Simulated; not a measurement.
## Run report: TiAl, single-point calculation

TiAl (Pm-3m, 2 atoms in the cell), computed with DFT PBE, scalar-relativistic, plane waves, PAW, no spin polarisation.

The structure derives from an entry of the Crystallography Open Database. Figures and captions count atoms from 1; the log counts them from 0 in places.

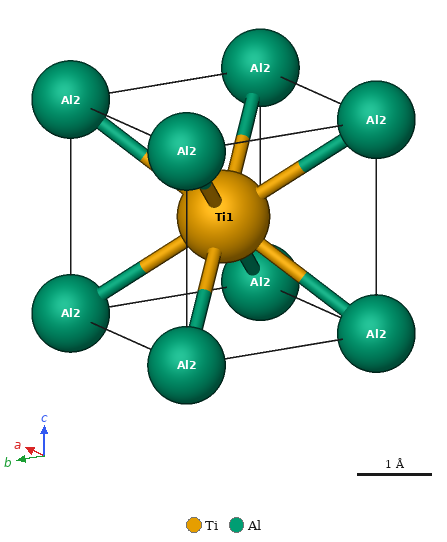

*The input geometry (ball-and-stick view of the cell of the calculation, seen at an oblique angle; atoms are numbered from 1 in the order of the input).*

Near neighbours in the crystal (not all of them lie inside the picture): Ti has 8 Al at 2.61 Å; Al has 8 Ti at 2.61 Å.

The input:
```yaml
crystal:
  lattice:
    - [3.018, 0.0, 0.0]
    - [0.0, 3.018, 0.0]
    - [0.0, 0.0, 3.018]
  atoms:
    - { symbol: Ti, position: [0.5, 0.5, 0.5] }
    - { symbol: Al, position: [0.0, 0.0, 0.0] }
basis:
  ecutwfc: 500
  fft_grid_basis: typed
kpoints:
  mp_grid: { grid: [12, 12, 12] }
hamiltonian:
  xc: pbe
scf:
  occupations: { method: gaussian, width: 0.05 }
output:
  forces: true
  stress: true
  eigenvalues: true
  bader: true
  write_density: true
  volumetric_format: npy
  elf: true
```

Run as:
```bash
dft run input.yaml --threads 2 --pin off --max-ram 4096MiB --backend cpu --events-out ev --progress --plain --runs-dir out
```

The program's output:
```
Engine: dft, x86_64-unknown-linux-gnu
Pseudopotentials: kind: paw
Pseudopotential: Ti, paw, valence charge 12, recommended cutoff 420 eV (normal), Ti.paw
Pseudopotential: Al, paw, valence charge 3, recommended cutoff 420 eV (normal), Al.paw
Functional definition: PBE
  parameter kappa = 0.804
  parameter beta = 0.06672455060314922
  exchange = pbe_x(kappa = kappa, mu = beta*pi^2/3)
  correlation = pbe_c(beta = beta)
Crystal: 2 atoms, lattice volume = 27.489 Å³
Basis set: ecut = 500 eV, 739 PW (Γ), exchange–correlation on 48×48×48 points (8 copies of the dense FFT grid, shifted against one another)
Bands: 12, of which v1, the nominal top of the filled ones, is band 8 counted from 1 (7 counted from 0)
Symmetry: 48 space group operations
Space group: Pm-3m (ITA 221), of the structure as read, at distance tolerance 3.0e-5 Å
k-points: 84 of 1728
Non-local potential: Ti, projectors of the file, l = 0: 3, l = 1: 2, l = 2: 3, l = 3: 1
Non-local potential: Al, projectors of the file, l = 0: 2, l = 1: 2, l = 2: 1
PAW form: soft (Blöchl's): semilocal exchange-correlation on the pseudo side does not see the compensation charge
PAW one-centre angular grid: Ti, 590 points (default); XC on 64 Gauss nodes
PAW one-centre angular grid: Al, 110 points (default); XC on 64 Gauss nodes
Initial density: superposition of atomic densities (neutral atoms: chi_scale 0, normalization atom), corrected by the library's trained network
Initial wavefunctions: pseudopotential atomic-orbital guess
Functional: x = pbe(κ = 0.804, μ = 0.2195149727645171), c = pbe(β = 0.06672455060314922)
SCF iter   1: F=—  HF=-3037.374482 eV  |F-HF|=—  |Δ(HF+E_count)|=         —  Δρ=8.50e-3  dr2=2.67e-2  ethr=1.77e-3  ⟨swp⟩=5.0  Hψ=5103  notcnv=0
preconditioner: auto → none  [insulator: Δε(μ)=0.063 eV  Ē_g=6.022 eV  σ=0.050 eV  W_gap=0.56  n_scr=6 (ndim 8)  ℏωp=18.7 eV  f_vac=0.000  D(μ)=1.53/eV (n_scr^D=18)  ε∞_Penn≈10.7]
SCF iter   2: F=—  HF=-3037.368422 eV  |F-HF|=—  |Δ(HF+E_count)|=   6.06e-3  Δρ=2.84e-3  dr2=2.86e-3  ethr=1.78e-4  ⟨swp⟩=2.0  Hψ=2013  notcnv=0  defer=26
SCF iter   3: F=—  HF=-3037.367774 eV  |F-HF|=—  |Δ(HF+E_count)|=   6.48e-4  Δρ=3.16e-4  dr2=1.41e-5  ethr=1.91e-5  ⟨swp⟩=2.1  Hψ=1221  notcnv=0  defer=27
SCF iter   4: F=—  HF=-3037.367744 eV  |F-HF|=—  |Δ(HF+E_count)|=   2.95e-5  Δρ=5.11e-5  dr2=2.54e-7  ethr=9.39e-8  ⟨swp⟩=2.1  Hψ=1278  notcnv=0  defer=27
iter 5 did not close the SCF: its close was put off for the readings that it lacked (scf_convergence_deferred on its scf_iter line)
SCF iter   5: F=-3037.367745 eV  HF=-3037.367745 eV  |F-HF|=3.58e-9  |Δ(HF+E_count)|=   1.74e-7  Δρ=3.45e-6  dr2=3.83e-9  ethr=1.70e-9  ⟨swp⟩=2.3  Hψ=1340  notcnv=0  defer=27
SCF iter   6: F=-3037.367745 eV  HF=-3037.367745 eV  |F-HF|=2.27e-12  |Δ(HF+E_count)|=   1.01e-9  Δρ=1.91e-7  dr2=4.06e-12  ethr=2.56e-11  ⟨swp⟩=2.7  Hψ=3410  notcnv=0
SCF 1 converged in 6 iterations: F = -3037.367745 eV  dr2 = 4.06e-12
  greatest PAW one-centre occupation: 0.999 electrons in one spin orbital (limit 2), on the Ti atom at site 0 (counted from 0), in its partial waves of l = 0
SCF converged after 6 iterations
Free energy (F): -3037.367745 eV
Harris-Foulkes:  -3037.367745 eV  (|F-HF|=2.27e-12)
Internal energy: -3037.365932 eV  (E = F + TS)
E sigma→0 (E₀):  -3037.366838 eV
Entropy (-TS):   -0.001812 eV (-0.906 meV/atom)
Fermi energy:    13.684939 eV
--- Per-component energies (eV) ---
  E_band       = -128.558592
  E_kinetic    = 303.695849
  E_local      = -941.180824  (includes V_loc(G=0)·N_el)
  E_nonlocal   = 20.228247
  E_hartree    = 410.273666
  E_xc         = -140.351820
  E_vxc        = -155.068928  (∫ρ·V_xc dr)
  E_paw        = -1516.670204  (= ΣΔE_a)
  E_vpaw       = -176.780312  (= ΣTr[D̂ρ^β])
  E_aug_tail   = 0.000095  (compensation charges beyond the density's cutoff)
  E_ewald      = -1173.360943
  E_smearing   = -0.001812  (= −TS)
  E_closure    = 0.000000  (closes the sum)
  Σ components = -3037.367745   (vs F -3037.367745, Δ=0.00e0)
--- Forces (eV/Å), atoms counted from 1 ---
  atom   1  Ti     0.00000000    -0.00000000    -0.00000000
  atom   2  Al    -0.00000000     0.00000000     0.00000000
  max |Σ_I F_I| component: 7.62e-29 eV/Å
--- Stress (GPa, compression-positive) ---
       25.020146       0.000000       0.000000
        0.000000      25.020146       0.000000
        0.000000       0.000000      25.020146
  P = ⅓ Tr σ = 25.0201 GPa (250.201 kbar)
--- Band table (eV; the first three rows and the last of 84) ---
  k-point 0: bands = ["-42.8724", "-19.0685", "-19.0685", "-19.0685", "3.7166", "11.8144", "11.8144", "15.8548", "15.8548", "15.8548", "18.9110", "18.9110"]
  k-point 1: bands = ["-42.8703", "-19.0893", "-19.0667", "-19.0667", "3.8436", "11.7730", "11.8751", "15.6273", "15.6273", "15.8720", "18.4334", "19.2199"]
  k-point 2: bands = ["-42.8649", "-19.1456", "-19.0618", "-19.0618", "4.2184", "11.5651", "12.0486", "15.1382", "15.1382", "15.9195", "17.6068", "19.9589"]
  k-point 83: bands = ["-42.7857", "-19.2853", "-19.2853", "-19.2853", "10.0636", "10.0636", "10.0636", "15.2763", "17.0769", "17.0769", "17.0769", "17.1136"]
--- Bader charges: 2 sites ---
  site symbol  charge [e]  shift [e]
     0     Ti      0.5458     0.0039
     1     Al     -0.5458     0.0039
  estimated error of the sums over rays = 5.1e-4 e
```

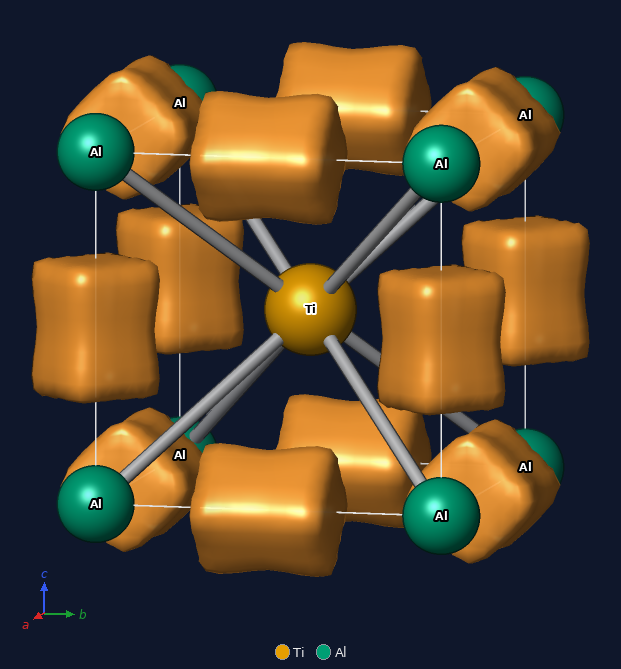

*Isosurface of the electron localisation function at 0.65 (orange), seen slightly off an axis. Core shells and regions of very low density are left out. Sticks mark near contacts. The outline is the cell set on symmetry axes.*

Profiles from the grid: Ti–Al (2.61 Å): the ELF is about 0.25 at the midpoint (no localised pair between them). The fields are those of the smooth PAW valence density.

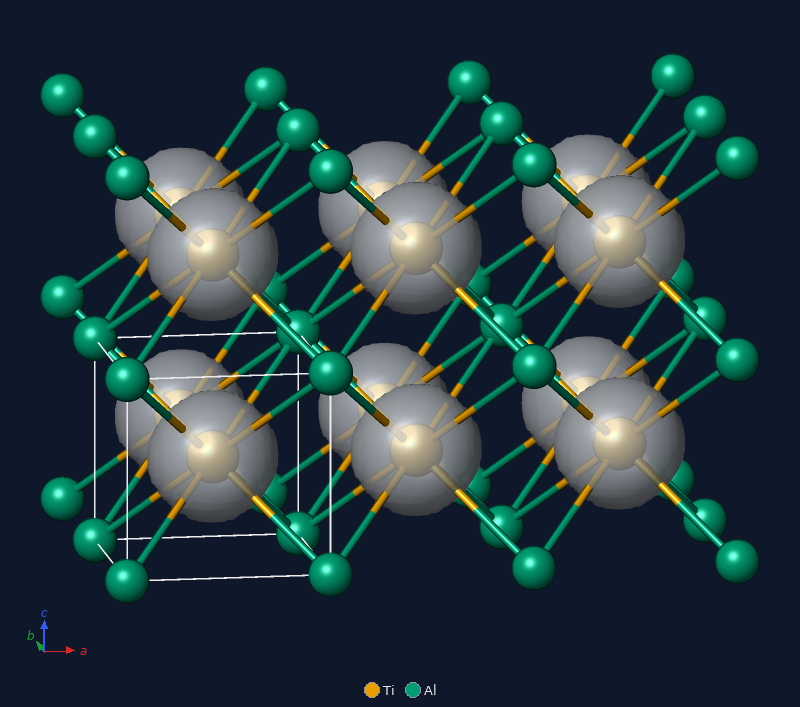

*Isosurface of the valence electron density at 0.5 e/Å³ (grey), seen at an oblique angle. Sticks mark near contacts. The outline is the cell set on symmetry axes.*

At this value the density breaks into separate islands; it holds about 60 % of the electrons treated as valence (semicore included). It is pinched off along the Ti–Al (2.61 Å) contacts. On the grid the lowest density along these lines, outside the cores, is 0.23 e/Å³ (Ti–Al, 2.61 Å).

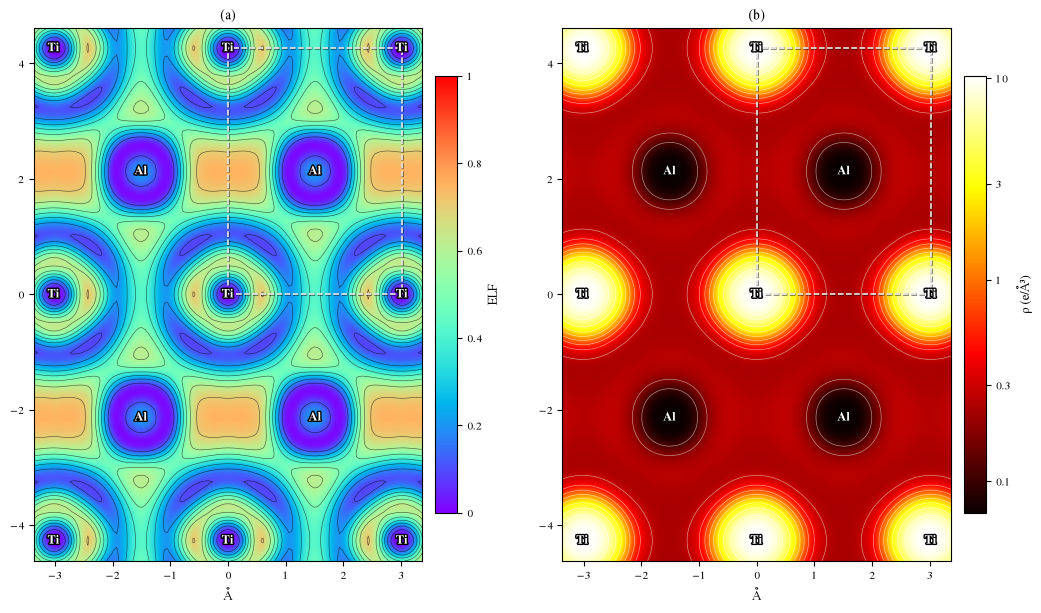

*(a) electron localisation function; (b) valence electron density on the (11̄0) plane of the conventional cell.*

The plane passes through Ti and Al nuclei. Ti–Al (2.61 Å): ρ at the midpoint is about 0.23 e/Å³; the ELF is about 0.25 at the midpoint (no shared electron pair). Away from the nuclei the density in this plane falls to 0.23 e/Å³ at its lowest. The strong features right at Ti lie inside the PAW spheres (semicore, d or f shells) and say nothing about bonding.

Results in brief:

```json
{"quantity": "outcome", "value": "converged"}
{"quantity": "space group (tolerance 0.01 Å)", "value": "Pm-3m (221)"}
{"quantity": "electrons treated", "value": "15"}
{"quantity": "free energy", "value": "−3037.3677 eV"}
{"quantity": "Fermi energy", "value": "13.685 eV"}
{"quantity": "gap on the k-point mesh", "value": "none (metallic)"}
{"quantity": "pressure", "value": "25.02 GPa"}
{"quantity": "largest force (length of the vector)", "value": "under 0.001 eV/Å"}
{"quantity": "hardware", "value": "2 threads of Intel Xeon @ 2.50GHz (Skylake/Cascade Lake), 32 GiB of memory available, shared host"}
{"quantity": "wall time", "value": "9.9 s (CPU time 19 s)"}
{"quantity": "peak memory", "value": "0.4 GiB"}
```

The cell is under a pressure of 25 GPa at this level, so it is not at its equilibrium volume.
